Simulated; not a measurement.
# Charge states of F_i in ScF₃

An F interstitial, placed in a void with 6 neighbours (F_i) in ScF₃ (R3̄c), in a supercell of 64 atoms. The energies are PBEsol results of an electronic-structure code. Zero on the horizontal axis is the valence edge.

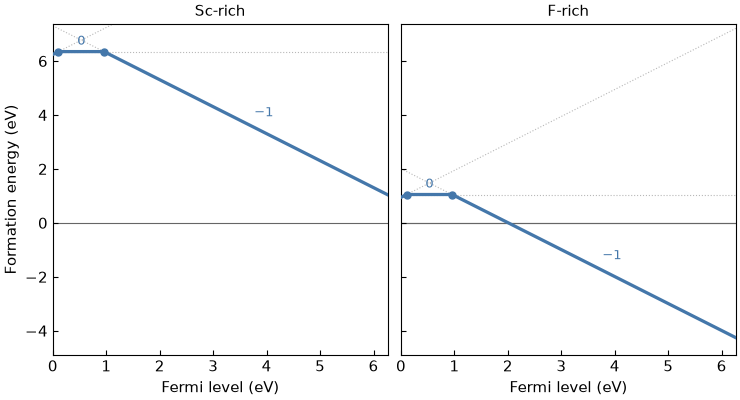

As the Fermi level rises through the gap, the lowest state goes +1 → 0 → −1. The transition levels are ε(+1/0) = 0.11 eV and ε(0/−1) = 0.96 eV above the valence edge. ε(+1/0) lies so close to a band edge that a cell of 64 atoms can't tell it from a shallow level. Going from Sc-rich to F-rich conditions lowers all formation energies by 5.30 eV and leaves the transition levels where they are. Dotted lines continue the other charge states. Under F-rich conditions the energy falls below zero for some positions of the Fermi level, where the crystal would take up the defect by itself. Compounds other than the host aren't considered in these limits. Charge states from +1 to −1 were run. Only this site was run; in some charge states another one may be lower. The corrections for finite cell size reach 0.26 eV. The gap of 6.26 eV is that of PBEsol, which is as a rule too small; with a hybrid functional levels can move by an eV or more too. The host's structure is taken as given; whether ScF₃ has it at room conditions isn't tested.

Values given without a source come from calculations.

Wall times in the study that this comes from, which may hold more runs than are used here, all on 4 threads of Arm Neoverse V1, shared host:

| run | level | formula | atoms | charge | k-mesh | cutoff | runs | wall time |
| --- | --- | --- | --- | --- | --- | --- | --- | --- |
| relaxation of atoms | PBEsol | Sc16F49 | 65 | -1 | 1×1×1 | 420 eV | 1 | 3.4 min |
| relaxation of atoms | PBEsol, spin-polarised | Sc16F49 | 65 | 0 | 1×1×1 | 420 eV | 1 | 7.4 min |
| relaxation of atoms | PBEsol | Sc16F49 | 65 | +1 | 1×1×1 | 420 eV | 1 | 20 min |
| relaxation of atoms | PBEsol, spin-polarised | Sc16F49 | 65 | +1 | 1×1×1 | 420 eV | 1 | 32 min |
| relaxation of atoms and bands | PBEsol | ScF3 | 8 | 0 | 2×2×2 | 420 eV | 1 | 4.8 s |
| SCF, from a saved state | PBEsol | Sc16F49 | 65 | -1 | 2×2×2 | 420 eV | 1 | 94 s |
| SCF, from a saved state | PBEsol, spin-polarised | Sc16F49 | 65 | 0 | 2×2×2 | 420 eV | 3 | 7.2 to 7.4 min each |
| SCF and fields at the nuclei, from a saved state | PBEsol, spin-polarised | Sc16F49 | 65 | 0 | 2×2×2 | 420 eV | 1 | 3.4 min |
| SCF, from a saved state | PBEsol | Sc16F49 | 65 | +1 | 2×2×2 | 420 eV | 1 | 94 s |
| SCF and fields at the nuclei, from a saved state | PBEsol, spin-polarised | Sc16F49 | 65 | +1 | 2×2×2 | 420 eV | 1 | 5 min |
| SCF and bands | PBEsol | ScF3 | 8 | 0 | 4×4×4 | 420 eV | 1 | 5.2 s |
| place-levels (post-processing) | PBEsol | Sc16F49 | 65 | 0 | – | – | 1 | 0.48 s |

Each time is that of one step. Some steps read the files of earlier runs, which need not all be listed here.
